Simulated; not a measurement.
# Sb on the H site in BeH₂: how the atoms around it move

Sb on the H site in BeH₂, a crystal with space group Ibam: charge state +1, in a supercell of 72 atoms whose total spin moment was set to 1 μB. The atoms were relaxed with PBEsol.

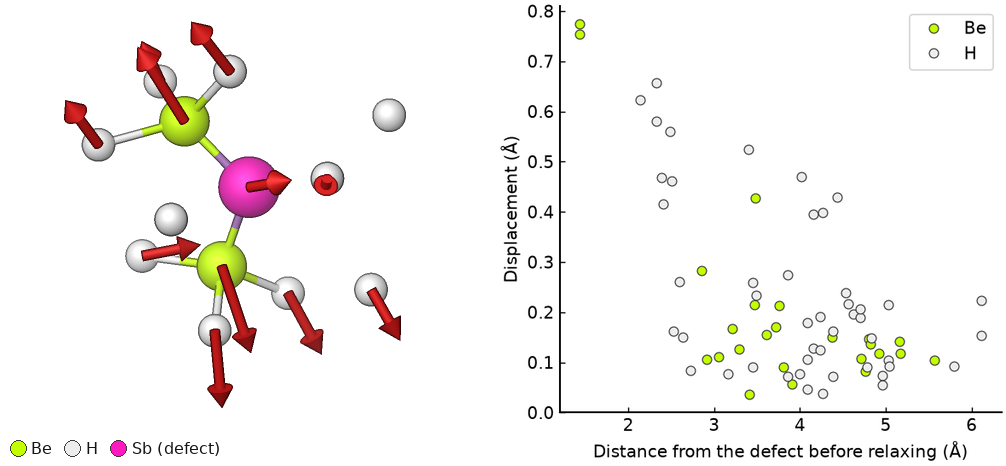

Left: the surroundings of the defect before relaxing, with arrows 2 times as long as the displacements. Right: how far each other atom moves.

The nearest neighbours of the Sb atom are two Be. Their distance from it grows from 1.44 to 2.32 Å on average. Two H from farther out come as near as that, 1.98–2.26 Å away. Sb itself leaves the site's centre by 0.44 Å. The largest displacement of another atom is 0.77 Å; beyond 4.0 Å, half the shortest distance between a defect and its periodic image, no atom moves by more than 0.48 Å.

Run time: 93 s on 4 threads of Arm Neoverse V2, shared host (relaxation of atoms, PBEsol, spin-polarised, Be24SbH47, 72 atoms, charge +1, k-mesh 1×1×1, cutoff 420 eV).
